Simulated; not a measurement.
## Charge state +1 of H_i (bond centre, by S) in MgSc2S4 (Fd-3m)

How does the lattice of MgSc2S4 (Fd-3m) respond to H_i (bond centre, by S) at charge +1, and which states lie at the filling edge? The model is a cell of 56 host atoms with 1 H put in.

Calculated with an electronic-structure code; plane-wave PAW DFT, PBEsol; relaxation and single points of a defect supercell at fixed charge in a uniform background.

**1. The structure**

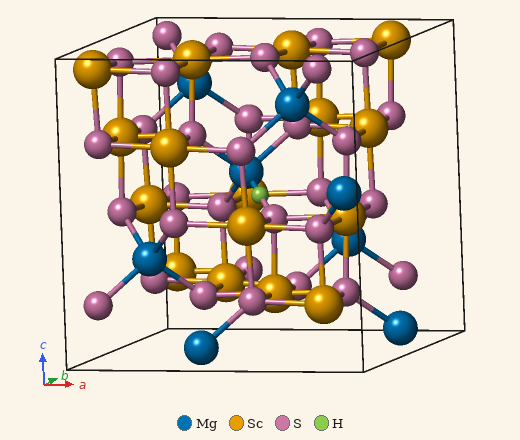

Start, viewed slightly off an axis; magnesium blue, scandium orange, sulfur pink, hydrogen green.

The cell holds 57 atoms: 8 Mg, 16 Sc, 32 S and 1 H. Its edges and angles: a = 10.581 Å, b = 10.581 Å, c = 10.581 Å, α = 90.0°, β = 90.0°, γ = 90.0°. It derives from MgSc2S4 (space group Fd-3m). Nearest the centre at fractional (0.316, 0.684, 0.684): H57 at 0.00 Å, Mg6 at 1.22 Å, S26 at 1.22 Å, S42 at 3.07 Å, S38 at 3.07 Å, S54 at 3.07 Å, Sc12 at 3.38 Å, Sc13 at 3.38 Å. The cell carries charge +1.

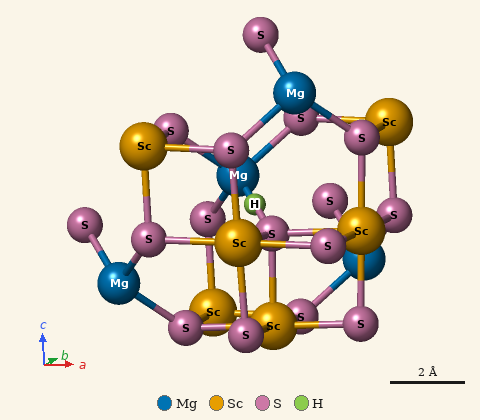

The atoms within 5 Å of the centre.

The host's dielectric constants go in as inputs: 6.61 for the electrons alone, 15.67 with the ions, computed on the host (DFPT, PBEsol).

The cell's shortest repeat is 10.6 Å.

**2. Geometry, PBEsol**

Each atom starts 0.05 Å or so off its site in a random direction: a symmetric start keeps its symmetry, and would miss off-centre moves and Jahn–Teller distortions. Forces are taken at one point at (¼, ¼, ¼). The cell holds 1 electron fewer than the neutral one, with a uniform background that keeps it neutral on the whole.

The input, qp1.relax/input.yaml:

```yaml
crystal:
  lattice:
    - [10.58071308, 0.0, 0.0]
    - [0.0, 10.58071308, 0.0]
    - [0.0, 0.0, 10.58071308]
  atoms:
    - { symbol: Mg, position: [0.0, 0.0, 0.0] }
    - { symbol: Mg, position: [0.0, 0.5, 0.5] }
    - { symbol: Mg, position: [0.5, 0.0, 0.5] }
    - { symbol: Mg, position: [0.5, 0.5, 0.0] }
    - { symbol: Mg, position: [0.25, 0.25, 0.25] }
    - { symbol: Mg, position: [0.25, 0.75, 0.75] }
    - { symbol: Mg, position: [0.75, 0.25, 0.75] }
    - { symbol: Mg, position: [0.75, 0.75, 0.25] }
    - { symbol: Sc, position: [0.125, 0.125, 0.625] }
    - { symbol: Sc, position: [0.125, 0.625, 0.125] }
    - { symbol: Sc, position: [0.625, 0.125, 0.125] }
    - { symbol: Sc, position: [0.625, 0.625, 0.625] }
    - { symbol: Sc, position: [0.375, 0.375, 0.625] }
    - { symbol: Sc, position: [0.375, 0.875, 0.125] }
    - { symbol: Sc, position: [0.875, 0.375, 0.125] }
    - { symbol: Sc, position: [0.875, 0.875, 0.625] }
    - { symbol: Sc, position: [0.375, 0.125, 0.875] }
    - { symbol: Sc, position: [0.375, 0.625, 0.375] }
    - { symbol: Sc, position: [0.875, 0.125, 0.375] }
    - { symbol: Sc, position: [0.875, 0.625, 0.875] }
    - { symbol: Sc, position: [0.125, 0.375, 0.875] }
    - { symbol: Sc, position: [0.125, 0.875, 0.375] }
    - { symbol: Sc, position: [0.625, 0.375, 0.375] }
    - { symbol: Sc, position: [0.625, 0.875, 0.875] }
    - { symbol: S, position: [0.38308278, 0.11691722, 0.11691722] }
    - { symbol: S, position: [0.38308278, 0.61691722, 0.61691722] }
    - { symbol: S, position: [0.88308278, 0.11691722, 0.61691722] }
    - { symbol: S, position: [0.88308278, 0.61691722, 0.11691722] }
    - { symbol: S, position: [0.36691722, 0.36691722, 0.86691722] }
    - { symbol: S, position: [0.36691722, 0.86691722, 0.36691722] }
    - { symbol: S, position: [0.86691722, 0.36691722, 0.36691722] }
    - { symbol: S, position: [0.86691722, 0.86691722, 0.86691722] }
    - { symbol: S, position: [0.36691722, 0.13308278, 0.63308278] }
    - { symbol: S, position: [0.36691722, 0.63308278, 0.13308278] }
    - { symbol: S, position: [0.86691722, 0.13308278, 0.13308278] }
    - { symbol: S, position: [0.86691722, 0.63308278, 0.63308278] }
    - { symbol: S, position: [0.11691722, 0.11691722, 0.38308278] }
    - { symbol: S, position: [0.11691722, 0.61691722, 0.88308278] }
    - { symbol: S, position: [0.61691722, 0.11691722, 0.88308278] }
    - { symbol: S, position: [0.61691722, 0.61691722, 0.38308278] }
    - { symbol: S, position: [0.38308278, 0.38308278, 0.38308278] }
    - { symbol: S, position: [0.38308278, 0.88308278, 0.88308278] }
    - { symbol: S, position: [0.88308278, 0.38308278, 0.88308278] }
    - { symbol: S, position: [0.88308278, 0.88308278, 0.38308278] }
    - { symbol: S, position: [0.13308278, 0.36691722, 0.63308278] }
    - { symbol: S, position: [0.13308278, 0.86691722, 0.13308278] }
    - { symbol: S, position: [0.63308278, 0.36691722, 0.13308278] }
    - { symbol: S, position: [0.63308278, 0.86691722, 0.63308278] }
    - { symbol: S, position: [0.13308278, 0.13308278, 0.86691722] }
    - { symbol: S, position: [0.13308278, 0.63308278, 0.36691722] }
    - { symbol: S, position: [0.63308278, 0.13308278, 0.36691722] }
    - { symbol: S, position: [0.63308278, 0.63308278, 0.86691722] }
    - { symbol: S, position: [0.11691722, 0.38308278, 0.11691722] }
    - { symbol: S, position: [0.11691722, 0.88308278, 0.61691722] }
    - { symbol: S, position: [0.61691722, 0.38308278, 0.61691722] }
    - { symbol: S, position: [0.61691722, 0.88308278, 0.11691722] }
  supercell: [1, 1, 1]
  defects:
    - { interstitial: { symbol: H, position: [0.316325, 0.683675, 0.683675] } }
total_charge: 1
basis:
  ecutwfc: 420
  xc_grid: 2
hamiltonian:
  xc: pbesol
kpoints:
  mp_grid: { grid: [1, 1, 1], shift: [0.25, 0.25, 0.25] }
scf:
  occupations: { method: fixed }
  max_iter: 60
output:
  forces: true
  charged_corrections: { epsilon: 6.61, static_epsilon: 15.67 }
relax:
  f_tol: 0.02
  max_steps: 80
  random_displacement: { amplitude: 0.05, seed: 3901 }
checkpoint:
  write: "../qp1.relax.run"
  compress: false
  write_wavefunctions: true
  write_every: 100000
```

Started as:

```bash
$ dft run input.yaml --threads 4 --pin off --max-ram 7536MiB --backend cpu --events-out ev --progress --plain --runs-dir out
```

Numbers of over 12 decimals in the logs are rounded to 6 here.

Log:

```text
[... repeated set-up lines and file paths are left out, and long positions are rounded to six places ...]
Engine: dft, aarch64-unknown-linux-gnu
Pseudopotentials: kind: paw
Pseudopotential: Mg, paw, valence charge 10, recommended cutoff 420 eV (normal), Mg.paw
Pseudopotential: Sc, paw, valence charge 11, recommended cutoff 420 eV (normal), Sc.paw
Pseudopotential: S, paw, valence charge 6, recommended cutoff 420 eV (normal), S.paw
Pseudopotential: H, paw, valence charge 1, recommended cutoff 420 eV (normal), H.paw
Functional definition: PBEsol
  exchange = pbesol_x
  correlation = pbesol_c
Crystal: 57 atoms, lattice volume = 1184.527 Å³
Basis set: ecut = 420 eV, 23031 PW (Γ), exchange–correlation on 144×144×144 points (8 copies of the dense FFT grid, shifted against one another)
Bands: 281, of which v1, the nominal top of the filled ones, is band 224 counted from 1 (223 counted from 0)
Symmetry: 1 space group operations
k-points: 1
Non-local potential: Mg, projectors of the file, l = 0: 3, l = 1: 2, l = 2: 1
Non-local potential: Sc, projectors of the file, l = 0: 3, l = 1: 2, l = 2: 3, l = 3: 1
Non-local potential: S, projectors of the file, l = 0: 2, l = 1: 2, l = 2: 2
Non-local potential: H, projectors of the file, l = 0: 2, l = 1: 1
PAW form: soft (Blöchl's): semilocal exchange-correlation on the pseudo side does not see the compensation charge
PAW frozen core: Mg, regenerated for the run's functional, and the local potential with it (the file was generated under x = pbe(κ = 0.804, μ = 0.219515), c = pbe(β = 0.066725))
PAW frozen core: Sc, regenerated for the run's functional, and the local potential with it (the file was generated under x = pbe(κ = 0.804, μ = 0.219515), c = pbe(β = 0.066725))
PAW frozen core: S, regenerated for the run's functional, and the local potential with it (the file was generated under x = pbe(κ = 0.804, μ = 0.219515), c = pbe(β = 0.066725))
PAW one-centre angular grid: Mg, 110 points (default); XC on 64 Gauss nodes
PAW one-centre angular grid: Sc, 590 points (default); XC on 64 Gauss nodes
PAW one-centre angular grid: S, 110 points (default); XC on 64 Gauss nodes
PAW one-centre angular grid: H, 110 points (default); XC on 64 Gauss nodes
Initial density: superposition of atomic densities (neutral atoms scaled as one to the charged cell's electrons: chi_scale 0, normalization atom), corrected by the library's trained network
Initial wavefunctions: pseudopotential atomic-orbital guess
Functional: x = pbesol(κ = 0.804, μ = 0.123457), c = pbesol(β = 0.046)
SCF iter   1: F=—  HF=-77513.878528 eV  |F-HF|=—  |Δ(HF+E_count)|=         —  Δρ=6.43e-3  dr2=1.04e0  ethr=1.77e-3  ⟨swp⟩=5.0  Hψ=782  notcnv=0  defer=53
preconditioner: auto → Resta (q_TF=auto, 2.320 Å⁻¹)  ε∞=6.3  [insulator: Δε(μ)=1.605 eV  Ē_g=7.510 eV  n_scr=250 (ndim 8)  ℏωp=17.3 eV  f_vac=0.021  ε∞_Penn≈6.3]
SCF iter   2: F=—  HF=-77513.655907 eV  |F-HF|=—  |Δ(HF+E_count)|=   2.23e-1  Δρ=2.22e-3  dr2=9.59e-2  ethr=2.31e-4  ⟨swp⟩=3.0  Hψ=433  notcnv=0  defer=55
SCF iter   3: F=—  HF=-77513.635356 eV  |F-HF|=—  |Δ(HF+E_count)|=   2.06e-2  Δρ=1.08e-3  dr2=2.27e-2  ethr=2.14e-5  ⟨swp⟩=4.0  Hψ=411  notcnv=0  defer=55
SCF iter   4: F=—  HF=-77513.630881 eV  |F-HF|=—  |Δ(HF+E_count)|=   4.47e-3  Δρ=2.42e-4  dr2=1.13e-3  ethr=5.06e-6  ⟨swp⟩=4.0  Hψ=504  notcnv=0  defer=55
SCF iter   5: F=—  HF=-77513.631428 eV  |F-HF|=—  |Δ(HF+E_count)|=   5.47e-4  Δρ=9.54e-5  dr2=2.00e-4  ethr=2.52e-7  ⟨swp⟩=2.0  Hψ=408  notcnv=0  defer=55
SCF iter   6: F=—  HF=-77513.631419 eV  |F-HF|=—  |Δ(HF+E_count)|=   9.07e-6  Δρ=3.27e-5  dr2=1.84e-5  ethr=4.47e-8  ⟨swp⟩=2.0  Hψ=447  notcnv=0  defer=55
SCF iter   7: F=-77513.631426 eV  HF=-77513.631425 eV  |F-HF|=6.84e-7  |Δ(HF+E_count)|=   6.47e-6  Δρ=9.50e-6  dr2=1.81e-6  ethr=2.23e-9  ⟨swp⟩=4.0  Hψ=908  notcnv=0
SCF 1 converged in 7 iterations: F = -77513.631426 eV  dr2 = 1.81e-6
  greatest PAW one-centre occupation: 1.001 electrons in one spin orbital (limit 2), on the Mg atom at site 5 (counted from 0), in its partial waves of l = 1
relax step   1: F+E_penalty+E_count = -77513.63142580 eV  Δ(F+E_penalty+E_count) = +0.000e0 eV  max|allowed force component| = 9.141e0 eV/Å  Δτ_max = 0.0000 Å  (7 SCF iters, dr2 threshold 1.00e-5 eV, accepted)
[... the SCF cycles and remarks between the steps are left out from here to the last step ...]
relax step   2: F+E_penalty+E_count = -77516.16199715 eV  Δ(F+E_penalty+E_count) = -2.531e0 eV  max|allowed force component| = 5.196e0 eV/Å  Δτ_max = 0.1993 Å  (6 SCF iters, dr2 threshold 1.00e-4 eV, accepted)
relax step   3: F+E_penalty+E_count = -77517.70241019 eV  Δ(F+E_penalty+E_count) = -1.540e0 eV  max|allowed force component| = 1.983e0 eV/Å  Δτ_max = 0.1896 Å  (5 SCF iters, dr2 threshold 1.00e-4 eV, accepted)
relax step   4: F+E_penalty+E_count = -77518.24905194 eV  Δ(F+E_penalty+E_count) = -5.466e-1 eV  max|allowed force component| = 8.460e-1 eV/Å  Δτ_max = 0.1945 Å  (5 SCF iters, dr2 threshold 1.00e-4 eV, accepted)
relax step   5: F+E_penalty+E_count = -77518.47827794 eV  Δ(F+E_penalty+E_count) = -2.292e-1 eV  max|allowed force component| = 4.690e-1 eV/Å  Δτ_max = 0.1947 Å  (5 SCF iters, dr2 threshold 1.00e-4 eV, accepted)
relax step   6: F+E_penalty+E_count = -77518.62827538 eV  Δ(F+E_penalty+E_count) = -1.500e-1 eV  max|allowed force component| = 4.449e-1 eV/Å  Δτ_max = 0.2000 Å  (5 SCF iters, dr2 threshold 4.00e-5 eV, accepted)
relax step   7: F+E_penalty+E_count = -77518.76682686 eV  Δ(F+E_penalty+E_count) = -1.386e-1 eV  max|allowed force component| = 2.931e-1 eV/Å  Δτ_max = 0.1948 Å  (5 SCF iters, dr2 threshold 6.08e-5 eV, accepted)
relax step   8: F+E_penalty+E_count = -77518.87774825 eV  Δ(F+E_penalty+E_count) = -1.109e-1 eV  max|allowed force component| = 2.843e-1 eV/Å  Δτ_max = 0.2000 Å  (5 SCF iters, dr2 threshold 3.73e-5 eV, accepted)
relax step   9: F+E_penalty+E_count = -77518.97671865 eV  Δ(F+E_penalty+E_count) = -9.897e-2 eV  max|allowed force component| = 2.150e-1 eV/Å  Δτ_max = 0.1949 Å  (5 SCF iters, dr2 threshold 3.51e-5 eV, accepted)
relax step  10: F+E_penalty+E_count = -77519.04939016 eV  Δ(F+E_penalty+E_count) = -7.267e-2 eV  max|allowed force component| = 1.197e-1 eV/Å  Δτ_max = 0.1950 Å  (5 SCF iters, dr2 threshold 2.64e-5 eV, accepted)
relax step  11: F+E_penalty+E_count = -77519.06246259 eV  Δ(F+E_penalty+E_count) = -1.307e-2 eV  max|allowed force component| = 1.146e-1 eV/Å  Δτ_max = 0.1937 Å  (6 SCF iters, dr2 threshold 4.45e-6 eV, accepted)
relax step  12: F+E_penalty+E_count = -77519.06870351 eV  Δ(F+E_penalty+E_count) = -6.241e-3 eV  max|allowed force component| = 4.434e-2 eV/Å  Δτ_max = 0.0496 Å  (5 SCF iters, dr2 threshold 4.08e-6 eV, accepted)
SCF iter   1: F=—  HF=-77519.070157 eV  |F-HF|=—  |Δ(HF+E_count)|=         —  Δρ=5.26e-4  dr2=2.19e-3  ethr=6.81e-6  ⟨swp⟩=5.0  Hψ=609  notcnv=0  defer=55
SCF iter   2: F=—  HF=-77519.069935 eV  |F-HF|=—  |Δ(HF+E_count)|=   2.22e-4  Δρ=2.81e-4  dr2=5.22e-4  ethr=4.89e-7  ⟨swp⟩=2.0  Hψ=300  notcnv=0  defer=54
SCF iter   3: F=—  HF=-77519.069949 eV  |F-HF|=—  |Δ(HF+E_count)|=   1.41e-5  Δρ=4.37e-5  dr2=2.75e-5  ethr=1.17e-7  ⟨swp⟩=2.0  Hψ=430  notcnv=0  defer=51
SCF iter   4: F=—  HF=-77519.070442 eV  |F-HF|=—  |Δ(HF+E_count)|=   4.94e-4  Δρ=1.37e-5  dr2=4.05e-6  ethr=6.14e-9  ⟨swp⟩=2.0  Hψ=446  notcnv=0  defer=51
SCF iter   5: F=—  HF=-77519.070443 eV  |F-HF|=—  |Δ(HF+E_count)|=   8.51e-7  Δρ=4.86e-6  dr2=6.16e-7  ethr=9.04e-10  ⟨swp⟩=2.0  Hψ=406  notcnv=0  defer=51
SCF iter   6: F=-77519.070444 eV  HF=-77519.070444 eV  |F-HF|=8.64e-9  |Δ(HF+E_count)|=   2.19e-7  Δρ=1.88e-6  dr2=8.15e-8  ethr=2.23e-11  ⟨swp⟩=4.0  Hψ=909  notcnv=0
SCF 13 converged in 6 iterations: F = -77519.070444 eV  dr2 = 8.15e-8
relax step  13: F+E_penalty+E_count = -77519.07044356 eV  Δ(F+E_penalty+E_count) = -1.740e-3 eV  max|allowed force component| = 7.984e-3 eV/Å  Δτ_max = 0.0326 Å  (6 SCF iters, accepted)
NSCF: frozen V_eff on 1 k-points
the band table was solved once a step of the walk had ended and its energy, with any forces and stress, was formed, with the checks that follow a solve (1180 applications of the Hamiltonian). They found nothing against the state; [...]
SCF converged after 6 iterations
Free energy (F): -77519.070444 eV
Harris-Foulkes:  -77519.070444 eV  (|F-HF|=8.64e-9)
Internal energy: -77519.070444 eV  (E = F + TS)
E sigma→0 (E₀):  -77519.070444 eV
Fermi energy:    5.799342 eV
--- Per-component energies (eV) ---
  E_band       = -5827.714819
  E_kinetic    = 8242.320765
  E_local      = -33637.207895  (includes V_loc(G=0)·N_el)
  E_nonlocal   = 2972.921912
  E_hartree    = 11999.190236
  E_xc         = -4997.528659
  E_vxc        = -5201.038585  (∫ρ·V_xc dr)
  E_paw        = -35840.670329  (= ΣΔE_a)
  E_vpaw       = -2203.103034  (= ΣTr[D̂ρ^β])
  E_aug_tail   = -0.000915  (compensation charges beyond the density's cutoff)
  E_ewald      = -26262.613235
  E_core_change = 4.517676  (= ΣΔE_core)
  E_smearing   = -0.000000  (= −TS)
  E_closure    = -0.000000  (closes the sum)
  E_deformation_potential = 13.527391  (in the stress; not in F)
  Σ components = -77519.070444   (vs F -77519.070444, Δ=0.00e0)
--- Forces (eV/Å), atoms counted from 1 ---
  atom   1  Mg     0.00430592    -0.00094830    -0.00100990
  atom   2  Mg     0.00325413     0.00105442     0.00101968
  [... 3 atoms left out ...]
  atom   6  Mg     0.00088377    -0.00252222    -0.00038545
  [... 5 atoms left out ...]
  atom  12  Sc    -0.00079181    -0.00236721    -0.00113542
  atom  13  Sc     0.00037871    -0.00553679     0.00185872
  [... 4 atoms left out ...]
  atom  18  Sc     0.00007085     0.00115126    -0.00394208
  [... 7 atoms left out ...]
  atom  26  S     -0.00674980     0.00430162     0.00397863
  [... 11 atoms left out ...]
  atom  38  S     -0.00434144     0.00097436     0.00215106
  [... 3 atoms left out ...]
  atom  42  S     -0.00019787     0.00110159     0.00157278
  [... 2 atoms left out ...]
  atom  45  S     -0.00075264     0.00217176    -0.00140084
  [... 8 atoms left out ...]
  atom  54  S     -0.00389900     0.00164687    -0.00153090
  [... 2 atoms left out ...]
  atom  57  H     -0.00145598    -0.00007941     0.00066675
  max |Σ_I F_I| component: 2.58e-5 eV/Å
--- Charged-cell corrections in eV (Makov–Payne, q = +1.000 e, ε = 15.670) ---
  F (periodic)     = -77519.070444  (uncorrected; the corrections below are reported, never added to it)
  E_corr1          = +0.123209  (monopole, q²α_M/2εL)
  F Makov-Payne    = -77518.947234  (F + E_corr1; no measured alignment; for a localised charge, not one spread in a band: unchecked)
  no potential alignment in this run, which stands beside a crystal: run the host's input off dft write-host-input, and read the two finished runs by dft place-levels (neither reads a slab, a wire or a sheet, whose cell leaves a vacuum)
--- Band table (eV) ---
  k-point 0: bands = ["-68.9424", "-68.4757", "-68.4034", "-68.4033", [... 273 left out ...] "10.0913", "10.1206", "10.1466", "10.1800"]
--- Relaxed structure (13 steps of the walk, 13 accepted, 0 SCFs on fresh bases) ---
  F+E_penalty+E_count = -77519.07044356 eV   max|allowed force component| = 7.984e-3 eV/Å
  atoms:
    - { symbol: Mg, position: [-0.012874, 0.011899, 0.012015] }
    - { symbol: Mg, position: [0.005437, 0.498466, 0.498584] }
    [... 3 atoms left out ...]
    - { symbol: Mg, position: [0.153317, 0.844518, 0.844578] }
    [... 5 atoms left out ...]
    - { symbol: Sc, position: [0.635269, 0.624660, 0.624742] }
    - { symbol: Sc, position: [0.374060, 0.364035, 0.626381] }
    [... 4 atoms left out ...]
    - { symbol: Sc, position: [0.374079, 0.626271, 0.364127] }
    [... 7 atoms left out ...]
    - { symbol: S, position: [0.388512, 0.611558, 0.611646] }
    [... 11 atoms left out ...]
    - { symbol: S, position: [0.121941, 0.612705, 0.877446] }
    [... 3 atoms left out ...]
    - { symbol: S, position: [0.385640, 0.876789, 0.876899] }
    [... 2 atoms left out ...]
    - { symbol: S, position: [0.133344, 0.360984, 0.633125] }
    [... 8 atoms left out ...]
    - { symbol: S, position: [0.121919, 0.877347, 0.612831] }
    [... 2 atoms left out ...]
    - { symbol: H, position: [0.323078, 0.689969, 0.689867] }
```

Run time: 2.7 min. Hardware: 4 threads of Arm Neoverse V1, shared host; peak memory 2 GiB; 10 min of CPU time.

The steps of the relaxation:

| step | energy less that of the first step (eV) | largest force component (eV/Å) |
| --- | --- | --- |
| 1 | 0.0000 | 9.1411 |
| 2 | -2.5306 | 5.1955 |
| 3 | -4.0710 | 1.9831 |
| 4 | -4.6176 | 0.8460 |
| 5 | -4.8469 | 0.4690 |
| 6 | -4.9968 | 0.4449 |
| 7 | -5.1354 | 0.2931 |
| 8 | -5.2463 | 0.2843 |
| 9 | -5.3453 | 0.2150 |
| 10 | -5.4180 | 0.1197 |
| 11 | -5.4310 | 0.1146 |
| 12 | -5.4373 | 0.0443 |
| 13 | -5.4390 | 0.0080 |

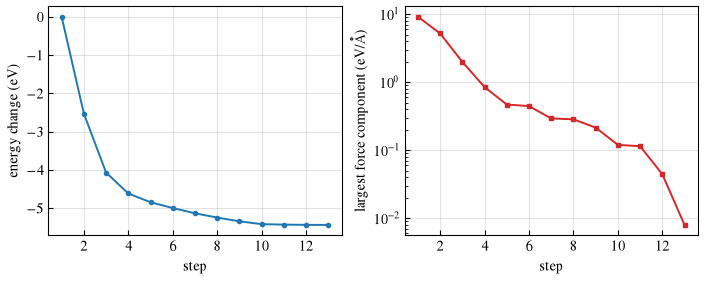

Energy and largest force along the relaxation.

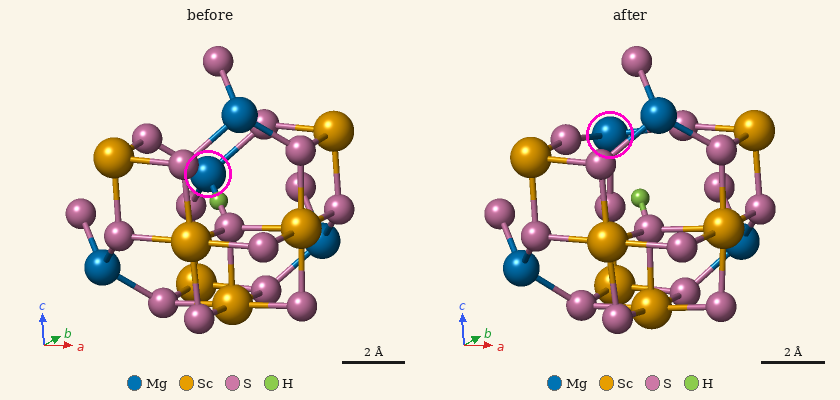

Before and after: the atoms that start within 5 Å of the centre. Mg6, which moves most, is ringed if it is among them.

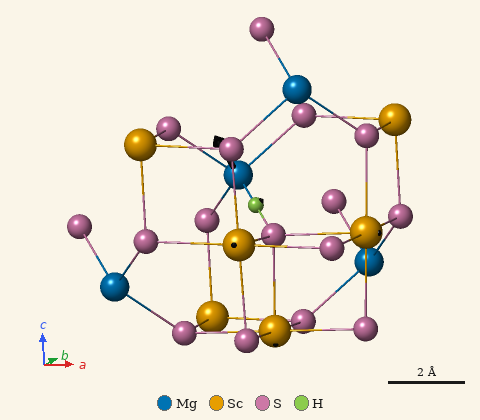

Displacements in the relaxation from the typed sites near the centre, scaled, the mean shift taken out; the longest in the cell stands for 1.74 Å.

The atoms that moved most (Å, from the sites as typed, ahead of the random displacement, the mean shift of all atoms taken out):

```
atom      dx      dy      dz  length
 Mg6  -1.017   1.000   1.000   1.742
 Mg1  -0.130   0.126   0.126   0.221
 S32   0.178  -0.024  -0.024   0.181
 S49   0.018  -0.177  -0.019   0.179
 S46   0.018  -0.019  -0.177   0.179
 H57   0.077   0.067   0.064   0.121
Sc18  -0.004   0.013  -0.116   0.117
Sc13  -0.004  -0.116   0.013   0.117
```

The largest force component ends at 0.0080 eV/Å, within the tolerance of 0.02 eV/Å. The energy fell by 5.44 eV, counted from the randomly displaced start.

Neighbours of H57 at the end:

| atom | distance (Å) |
| --- | --- |
| S26 | 1.361 |
| S42 | 2.874 |
| Mg6 | 2.929 |
| S54 | 3.021 |
| S38 | 3.023 |
| Sc12 | 3.444 |
| Sc18 | 3.553 |
| Sc13 | 3.555 |

(Part 1 of 2 ends here.)

[Logs are printed without paths, hosts, clocks, repeated set-up lines and the standing remarks that a program may print on its own settings, such as how far it seeks lower states.]

[Hosts, paths, dates, database ids (printed as entryN), source tags and the programs' standing remarks are cut or masked in the printed files.]

[A defect's name tells the site on which it was built; relaxed atoms can leave that site.]

[For some hosts the program warned that the k-mesh of the response run may be too coarse for force constants and the static dielectric constant; such warnings are not shown here.]
